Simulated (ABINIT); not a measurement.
AlP (F-43m), treated twice.

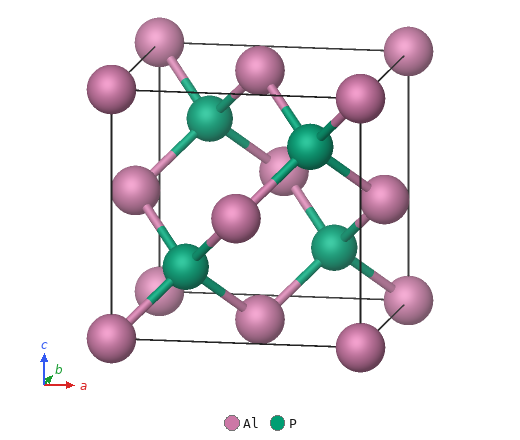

The structure (aluminium pink, phosphorus teal). Bonds to atoms that aren't drawn are left out. Some periodic images of atoms are drawn too.

```cif
data_structure
_symmetry_space_group_name_H-M 'P 1'
_symmetry_Int_Tables_number 1
_cell_length_a 3.8700
_cell_length_b 3.8700
_cell_length_c 3.8700
_cell_angle_alpha 60.000
_cell_angle_beta 60.000
_cell_angle_gamma 60.000
_cell_volume 40.98
loop_
_atom_site_label
_atom_site_type_symbol
_atom_site_fract_x
_atom_site_fract_y
_atom_site_fract_z
_atom_site_occupancy
Al1 Al 0.00000 0.00000 0.00000 1
P2 P 0.75000 0.75000 0.75000 1
```

The cell and positions are those that the Materials Project relaxed with its own functionals (PBE, PBE+U or r2SCAN), kept fixed.

The first (ABINIT, G0W0 on PBE, norm-conserving files, 6×6×6 mesh, 134 bands, screening to 149.7 eV, Godby-Needs plasmon pole) moved the gap on the mesh from 1.59 eV to 2.37 eV.

Q: What gap does the second give (ABINIT, G0W0 on PBE, norm-conserving files, 6×6×6 mesh, 318 bands, screening to 269.4 eV, Godby-Needs plasmon pole)?

2.42 eV, that is +0.06 eV from the first. More bands and a higher cutoff deepen the correlation part, unequally for the two edges.

In the G0W0 run levels were corrected at 3 k points alone, so a gap called «on the mesh» is the least over those, and an edge elsewhere would be missed.

Measured cost of this study's runs, whether or not they are used above (ABINIT, PBE, AlP, 2 atoms, k-mesh 6×6×6, cutoff 18 Ha), all on 4 MPI ranks of Arm Neoverse V2, shared host:

| run | bands | screening cutoff | frequencies | wall time |
| --- | --- | --- | --- | --- |
| SCF | – | – | – | 2.8 s |
| states at fixed density | 1052 | – | – | 8.5 s |
| screening | 134 | 5.5 Ha | plasmon pole | 42 s |
| G0W0 self-energy | 134 | 5.5 Ha | plasmon pole | 18 s |
| screening | 318 | 9.9 Ha | plasmon pole | 3.2 min |
| G0W0 self-energy | 318 | 9.9 Ha | plasmon pole | 3.3 min |

Each time is that of one step. Some steps read the files of earlier runs, which need not all be listed here.

[Paths, hosts, dates, memory and timing lines, banners, echoed tables and standing remarks are left out of the program output.]

[Logs are printed without paths, hosts, clocks, repeated set-up lines and the standing remarks that a program may print on its own settings, such as how far it seeks lower states.]

[Runs of the session that timed out or met a known fault of the program may be left out.]

[Hosts, paths, dates, database ids (printed as entryN), source tags and the programs' standing remarks are cut or masked in the printed files.]

[G0W0 gaps are taken among the corrected bands and points alone; a level outside them can change the order at an edge.]

[Where the unnamed code stands beside ABINIT at settings called matched, ABINIT's density can come from a denser mesh and the files from another edition; pairs whose starting gaps differed by over 0.03 eV were left out, so agreement reads better than it is.]
